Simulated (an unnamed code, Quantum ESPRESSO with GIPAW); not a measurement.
# 23Na and 1H NMR of NaH, calculated

Aim: the magnetic shielding of every site in NaH.

Method: DFT, PBE, plane-wave PAW (pslibrary 1.0.0 recipes), scalar-relativistic, GIPAW; a patched development version of the program, in Quantum ESPRESSO with GIPAW 8.0dev (patched build).

## 1. The starting structure

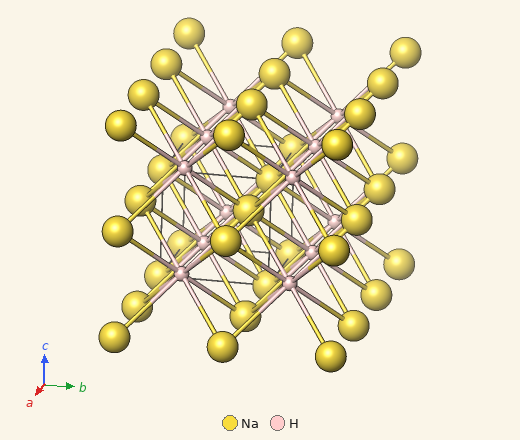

The cell as given, slightly off an axis (sodium yellow, hydrogen pink). 3×2×2 cells are drawn. Some periodic images of atoms are drawn too.

As a file:

```cif
data_structure
_symmetry_space_group_name_H-M 'P 1'
_symmetry_Int_Tables_number 1
_cell_length_a 2.9551
_cell_length_b 2.9551
_cell_length_c 2.9551
_cell_angle_alpha 90.000
_cell_angle_beta 90.000
_cell_angle_gamma 90.000
_cell_volume 25.81
loop_
_atom_site_label
_atom_site_type_symbol
_atom_site_fract_x
_atom_site_fract_y
_atom_site_fract_z
_atom_site_occupancy
Na1 Na 0.00000 0.00000 0.00000 1
H2 H 0.50000 0.50000 0.50000 1
```

The cell is a computed entry of the Materials Project; it need not be the form that is stable at ambient conditions.

A relaxation of the atoms beforehand (Quantum ESPRESSO with GIPAW) moved none by more than 0.003 Å.

## 2. Ground state

First the ground state. The response equations take the occupied wavefunctions as exact, so conv_thr is set much tighter than for an energy. No empty states are asked for: the response is solved without them. The mesh has a spacing of 0.27 Å⁻¹ at most. The PAW files were made with ld1.x from the pslibrary 1.0.0 recipes, with GIPAW reconstruction switched on.

Contents of scf.in:

```
&control
  calculation = 'scf'
  prefix = 'x'
  outdir = './tmp/'
  pseudo_dir = './'
/
&system
  ibrav = 0
  nat = 2
  ntyp = 2
  ecutwfc = 75
  ecutrho = 450
  nbnd = 5
/
&electrons
  conv_thr = 1.0d-10
  mixing_beta = 0.7
  electron_maxstep = 100
/
ATOMIC_SPECIES
  Na 22.990 Na.pbe-spn-kjpaw_psl.1.0.0-gipaw.UPF
  H 1.008 H.pbe-kjpaw_psl.1.0.0-gipaw.UPF
CELL_PARAMETERS angstrom
  2.95512400 0.00000000 0.00000000
  0.00000000 2.95512400 0.00000000
  0.00000000 0.00000000 2.95512400
ATOMIC_POSITIONS crystal
  Na 0.00000000 0.00000000 0.00000000
  H 0.50000000 0.50000000 0.50000000
K_POINTS automatic
  8 8 8 1 1 1
```

Launch:

```console
$ mpirun -np 2 pw.x -nk 2 -in scf.in > scf.out
```

Output:

```text
using ibrav=0 with symmetry is DISCOURAGED, use correct ibrav instead

     bravais-lattice index     =            0
     lattice parameter (alat)  =       5.5844  a.u.
     unit-cell volume          =     174.1501 (a.u.)^3
     number of atoms/cell      =            2
     number of atomic types    =            2
     number of electrons       =        10.00
     number of Kohn-Sham states=            5
     kinetic-energy cutoff     =      75.0000  Ry
     charge density cutoff     =     450.0000  Ry
     scf convergence threshold =      1.0E-10
     mixing beta               =       0.7000
     number of iterations used =            8  plain     mixing
     Exchange-correlation= SLA-PW-PBX-PBC
                           (   1   4   3   4   0   0   0)
[...]
Na                9.00    22.99000     Na( 1.00)
     H                 1.00     1.00800     H ( 1.00)

     48 Sym. Ops., with inversion, found
[...]
number of k points=    20
[...]
Dense  grid:    28113 G-vectors     FFT dimensions: (  40,  40,  40)

     Smooth grid:    15275 G-vectors     FFT dimensions: (  32,  32,  32)

     Initial potential from superposition of free atoms

     starting charge       9.9937, renormalised to      10.0000
     Starting wfcs are    6 randomized atomic wfcs

     Self-consistent Calculation

     iteration #  1     ecut=    75.00 Ry     beta= 0.70
     Davidson diagonalization with overlap
     ethr =  1.00E-02,  avg # of iterations =  1.1

     total energy              =    -110.37681303 Ry
     estimated scf accuracy    <       0.11714826 Ry

     iteration #  2     ecut=    75.00 Ry     beta= 0.70
     Davidson diagonalization with overlap
     ethr =  1.17E-03,  avg # of iterations =  3.5

     total energy              =    -110.41790170 Ry
     estimated scf accuracy    <       0.00399688 Ry

     iteration #  3     ecut=    75.00 Ry     beta= 0.70
     Davidson diagonalization with overlap
     ethr =  4.00E-05,  avg # of iterations =  4.0

     total energy              =    -110.42073454 Ry
     estimated scf accuracy    <       0.00040336 Ry

[...]
total energy              =    -110.42097242 Ry
[...]
iteration # 11     ecut=    75.00 Ry     beta= 0.70
     Davidson diagonalization with overlap
     ethr =  6.15E-11,  avg # of iterations =  3.8

     total energy              =    -110.42097243 Ry
     estimated scf accuracy    <          1.5E-10 Ry

     iteration # 12     ecut=    75.00 Ry     beta= 0.70
     Davidson diagonalization with overlap
     ethr =  1.47E-12,  avg # of iterations =  5.4

     End of self-consistent calculation
     [one-electron energies left out]

!    total energy              =    -110.42097243 Ry
     total all-electron energy =      -326.039397 Ry
     estimated scf accuracy    <          8.5E-12 Ry

     The total energy is the sum of the following terms:
     one-electron contribution =     -77.31776034 Ry
     hartree contribution      =      41.76075851 Ry
     xc contribution           =     -15.45674514 Ry
     ewald contribution        =     -44.24725053 Ry
     one-center paw contrib.   =     -15.15997492 Ry

     convergence has been achieved in  12 iterations
[...]
JOB DONE.
```

It took 3 s on 2 MPI ranks of Arm Neoverse V2, shared host; peak memory 0.13 GiB.

It converged in 12 cycles to an estimated accuracy of 8e-12 Ry, on 20 irreducible k-points.

## 3. Shieldings

A uniform field breaks periodicity, so gipaw.x applies it as a wave of small q and takes the limit. It solves for the first-order states, builds the induced current and gets the field at each nucleus by Biot–Savart; the PAW spheres add what the smooth waves miss near the nuclei. pawproj makes the reconstruction use the PAW data sets' own projectors.

Contents of nmr.in:

```
&inputgipaw
  job = 'nmr'
  prefix = 'x'
  tmp_dir = './tmp/'
  restart_mode = 'from_scratch'
  verbosity = 'low'
  q_gipaw = 0.01
  spline_ps = .true.
  conv_threshold = 1.0d-14
  use_nmr_macroscopic_shape = .true.
  pawproj(1) = .true.
  pawproj(2) = .true.
/
```

Launch:

```console
$ mpirun -np 2 gipaw.x -nk 2 -in nmr.in > nmr.out
```

Output:

```text
[banner, memory and clock lines left out]
[a note of our patched build left out]

     Parallelizing q-star over 1 images

     IMPORTANT: XC functional enforced from input :
     Exchange-correlation= PBE
                           (   1   4   3   4   0   0   0)
     Any further DFT definition will be discarded
     Please, verify this is what you really want
[...]
projs nearly linearly dependent: l=0  n1,n2= 1, 2  s=  0.99968852
[...]
alpha_pv=    104.8738 eV

     spline_ps is .false., expect some extrapolation errors

     q-space interpolation up to    90.00 Rydberg

     GIPAW job: nmr
     NMR macroscopic correction: yes
             0.6667          0.0000          0.0000
             0.0000          0.6667          0.0000
             0.0000          0.0000          0.6667
[...]
Computing the magnetic susceptibility     isolve=0    ethr=  0.1000E-13
     Starting from scratch
     k-point #    1 of    10      pool #  1    cpu time:       0.6
     cdiaghg: 1 of 15 basis vectors are nearly dependent and left out; further cases are not reported
[...]
cdiaghg: 1 of 11 basis vectors are nearly dependent and left out; further cases are not reported
     cdiaghg: 1 of 11 basis vectors are nearly dependent and left out; further cases are not reported
[...]
End of magnetic susceptibility calculation

     f-sum rule (1st term):
            -7.3092          0.0000          0.0000
             0.0000         -7.3092          0.0000
             0.0000          0.0000         -7.3092

     f-sum rule (2nd term):
            -0.3960          0.0000          0.0000
             0.0000         -0.3960          0.0000
             0.0000          0.0000         -0.3960

     f-sum rule (should be    -7.7083):
            -7.7052          0.0000          0.0000
             0.0000         -7.7052          0.0000
             0.0000          0.0000         -7.7052

[... susceptibilities left out ...]
     Contributions to the NMR chemical shifts: -------------------------------

     Macroscopic shape contribution in ppm:                    2.16
             2.1612         -0.0000         -0.0000
            -0.0000          2.1612         -0.0000
            -0.0000         -0.0000          2.1612

     Core contribution in ppm:

     Atom  1  Na  pos: (  0.000000  0.000000  0.000000)  core sigma:         377.27
     Atom  2  H   pos: (  0.500000  0.500000  0.500000)  core sigma:           0.00

     Bare contribution in ppm:

     Atom  1  Na  pos: (  0.000000  0.000000  0.000000)  bare sigma:         131.38
[...]
Atom  2  H   pos: (  0.500000  0.500000  0.500000)  bare sigma:          18.80
[...]
Diamagnetic contribution in ppm:

     Atom  1  Na  pos: (  0.000000  0.000000  0.000000)  dia sigma:         108.29
[...]
Atom  2  H   pos: (  0.500000  0.500000  0.500000)  dia sigma:           0.93
[...]
Paramagnetic contribution in ppm:

     Atom  1  Na  pos: (  0.000000  0.000000  0.000000)  para sigma:         630.09
[...]
Atom  2  H   pos: (  0.500000  0.500000  0.500000)  para sigma:           0.00
[...]
Paramagnetic US occ-occ contribution in ppm:

     Atom  1  Na  pos: (  0.000000  0.000000  0.000000)  para_oo sigma:          -2.12
[...]
Atom  2  H   pos: (  0.500000  0.500000  0.500000)  para_oo sigma:           0.00
[...]
Paramagnetic US L_R Q_R contribution in ppm:

     Atom  1  Na  pos: (  0.000000  0.000000  0.000000)  para_lq sigma:        -667.40
[...]
Atom  2  H   pos: (  0.500000  0.500000  0.500000)  para_lq sigma:           0.00
[...]
Total NMR chemical shifts in ppm: ---------------------------------------
     (adopting the Simpson convention for anisotropy and asymmetry)-----------

     Atom  1  Na  pos: (  0.000000  0.000000  0.000000)  Total sigma:         579.67
           579.6687         -0.0000         -0.0000
            -0.0000        579.6687         -0.0000
             0.0000          0.0000        579.6687

     Na      1    anisotropy:      0.00    eta:    0.0000
[...]
Atom  2  H   pos: (  0.500000  0.500000  0.500000)  Total sigma:          21.89
            21.8888         -0.0000          0.0000
            -0.0000         21.8888         -0.0000
             0.0000         -0.0000         21.8888

     H       2    anisotropy:      0.00    eta:    0.0000
[...]
```

It took 16 s on 2 MPI ranks; peak memory 0.12 GiB; 31 s of CPU time.

The f-sum rule is met to 0.0031 of 7.7 (0.04 %). Converged shieldings require that this miss be small, but a small miss does not prove them.

From the symmetric part of each tensor, with principal values σ11 ≤ σ22 ≤ σ33: σ_iso is their mean, the span is σ33 − σ11 and the skew 3(σ_iso − σ22)/span. (gipaw.x prints an anisotropy in another convention.)

```
site  atom no.  atoms in cell  σ_iso (ppm)  span (ppm)  skew
  Na         1              1        577.5         0.0     -
   H         2              1        19.73        0.00     -
```

The printed totals hold a macroscopic shape term of 2.2 ppm, which is taken off the shieldings here and below (some reference lines add a sphere's term back, as they say). It is the term of a spherical sample, from the valence susceptibility, a rough estimate, since the susceptibility converges slowly and lacks part of the PAW terms. Differences within the crystal don't depend on it, but shieldings of different compounds can't be compared to better than a few ppm without it.

Na and H sit on cubic site symmetry, where the tensor must be isotropic.

How the isotropic values are made up (ppm). The core part is that of the free atom's core; bare is the current of the smooth valence states; the last two are what the PAW spheres add to the diamagnetic and the paramagnetic current:

```
site   core   bare  reconstruction, dia  reconstruction, para
  Na  377.3  131.4                108.3                 -39.4
   H    0.0   18.8                  0.9                   0.0
```

The quadrupolar nuclei (23Na and 2H) sit on sites where the field gradient vanishes by symmetry, so they have no quadrupolar coupling.

## 4. Sites, surroundings and shifts

Covalently bonded atoms count as neighbours within 1.18 times the sum of their radii. Otherwise a cation's neighbours lie within 1.2 times its shortest bond (1.3 for large cations, each anion's radius taken off where they differ), and an anion's are the cations that count it.

```
site  atom no.  atoms in cell  surroundings  bonds (Å)  σ_iso (ppm)
  Na         1              1          NaH8      2.559        577.5
   H         2              1  bound to Na8      2.559        19.73
```

## 5. What the settings change

Each row names what was changed: another file of one element tests how much hangs on the way the file is built; the other centring of the mesh tests the sampling; another functional shows how far the paramagnetic term hangs on the exchange-correlation form; GIPAW's default projectors test the reconstruction.

Changes of σ_iso (ppm) against the run above (PBE, cutoffs 75 and 450 Ry, mesh 8×8×8, 37 s). Times are CPU times of pw.x and gipaw.x together, on 2 MPI ranks of Arm Neoverse V2, shared host; on a shared host they are rough.

```
                   run  CPU time  f-sum miss     Na      H
file Na.pbe-spnl-kjpaw      33 s      0.0037   +3.2  -0.02
        mesh through Γ      66 s      0.0066   -1.9  +0.05
              Wu-Cohen      38 s      0.0038   +0.6  -0.50
GIPAW's own projectors      37 s      0.0031  -12.3  +0.00
```

The largest move is -12.3 ppm, on Na, from GIPAW's own projectors.

## 6. Outcome

| Quantity | Value |
| --- | --- |
| 23Na shielding without shape term | 577.5 ppm |
| 1H shielding without shape term | 19.73 ppm |

23Na has one site (NaH8), with isotropic shielding 577.5 ppm (shape term left out). A shift needs a reference, δ = σ_ref − σ, fixed on measured compounds; for 23Na of this kind at this level too few were at hand, or they scattered too widely about a line, so none is given. A finer mesh and a higher cutoff were not carried through on these files; the other centring of the mesh moves shieldings by 1.9 ppm at most, a guide to the sampling error. The largest change with the functional is 0.6 ppm in absolute shielding; part of that drops out once each functional has its own reference line. Hydrogen's values are less sure: the bulk susceptibility matters on its narrow scale, and it is treated as a fixed classical nucleus at 0 K. This build of gipaw.x prints that it is not audited and that its numbers are no references by themselves. It also reports spline_ps as false although the input sets it; why was not traced.

[Banner, clock, file and message-heading lines were taken out of the pw.x and gipaw.x logs.]

[Logs are printed without paths, hosts, clocks, repeated set-up lines and the standing remarks that a program may print on its own settings, such as how far it seeks lower states.]

[Hosts, paths, dates, database ids (printed as entryN), source tags and the programs' standing remarks are cut or masked in the printed files.]

[Where no reference line passes its bar on scatter, no shift is given, so a measured shift of this compound may stand uncompared.]
